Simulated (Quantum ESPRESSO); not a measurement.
# Neighbours in PrMgNi₄, shell by shell

PrMgNi₄ (space group F4̄3m, No. 216), a = 7.122 Å. Cell and atoms were relaxed with PBE in Quantum ESPRESSO.

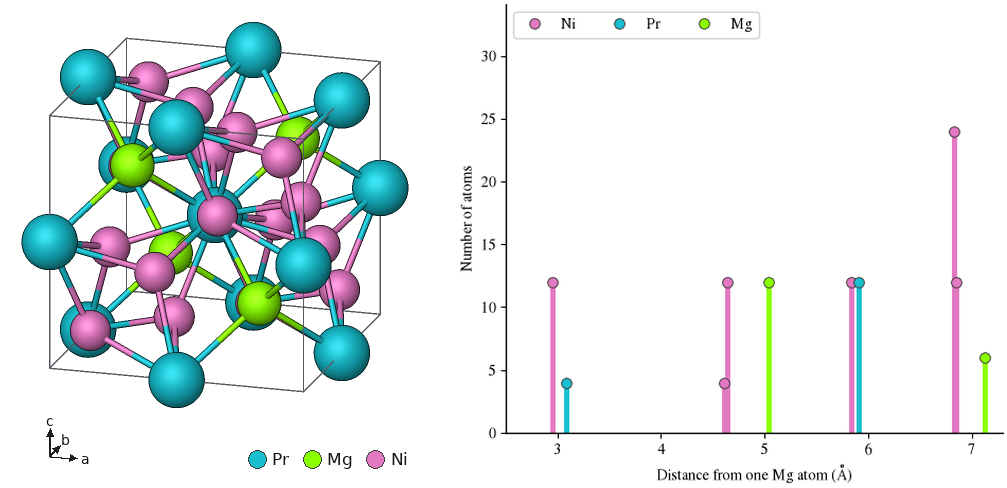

Counting outward from one Mg, the atoms come in shells: 12 Ni at 2.95 Å, 4 Pr at 3.08 Å, 4 Ni at 4.61 Å and 12 Ni at 4.64 Å. A pair distribution function has its peaks at these distances, each broadened by the atoms' motion. The nearest other Mg atoms lie 5.04 Å away, 1.71 times as far as the first shell.

| distance (Å) | element | atoms |
| --- | --- | --- |
| 2.949 | Ni | 12 |
| 3.084 | Pr | 4 |
| 4.605 | Ni | 4 |
| 4.642 | Ni | 12 |
| 5.036 | Mg | 12 |
| 5.836 | Ni | 12 |
| 5.906 | Pr | 12 |
| 6.825 | Ni | 24 |
| 6.849 | Ni | 12 |
| 7.122 | Mg | 6 |

Run time: 7.9 min on 4 MPI ranks of Intel Xeon 6975P-C (Granite Rapids), shared host (Quantum ESPRESSO's pw.x, cell relaxation, PBE, spin-polarised, PrMgNi4, 6 atoms, k-mesh 6×6×6, cutoff 1333.4 eV).

[This study's Quantum ESPRESSO runs used version 7.5.]
